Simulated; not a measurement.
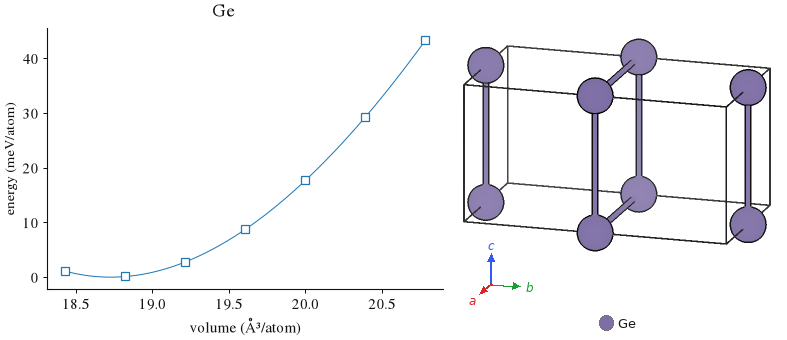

Plotted: energy against volume for Ge, space group Cmmm (No. 65). The conventional cell is drawn beside the plot.

Structure:
```
CELL_PARAMETERS angstrom
1.39715 -2.60052 0.00000
1.39715 2.60052 0.00000
0.00000 0.00000 2.69823
ATOMIC_POSITIONS crystal
Ge 0.50000 0.50000 0.00000
```

Computed with an electronic-structure code: all-electron LAPW DFT, no spin polarisation; energies at scaled volumes of the given cell, shape and fractions fixed, counted from the fit's minimum, third-order Birch-Murnaghan fit. Level: r2SCAN.

- k mesh: 11×11×10
- occupations: Fermi–Dirac
- smearing width: 0.05 eV
- potentials: all electron LAPW, scalar relativistic
- program settings: basis error eV/atom 0.001

From this curve and the settings, what does the calculation give for the pressure at the same points?

The pressure falls from 1.20 GPa at volume 18.43 Å³/atom to −6.17 GPa at 20.78 Å³/atom, and changes sign near 18.73 Å³/atom.

```json
{"volume (Å³/atom)": "18.43", "pressure (GPa)": "1.20"}
{"volume (Å³/atom)": "18.82", "pressure (GPa)": "-0.36"}
{"volume (Å³/atom)": "19.21", "pressure (GPa)": "-1.78"}
{"volume (Å³/atom)": "19.61", "pressure (GPa)": "-3.06"}
{"volume (Å³/atom)": "20.00", "pressure (GPa)": "-4.22"}
{"volume (Å³/atom)": "20.39", "pressure (GPa)": "-5.25"}
{"volume (Å³/atom)": "20.78", "pressure (GPa)": "-6.17"}
```

Limits of the calculation: shape and atomic fractions are frozen while scaling, which makes layered, chain and framework solids too stiff.

Time and hardware: a run of the r2SCAN equation of state behind this took 1.8 min on one thread of Arm Neoverse V2. The host was shared, so the time is rough. The program was a development build.
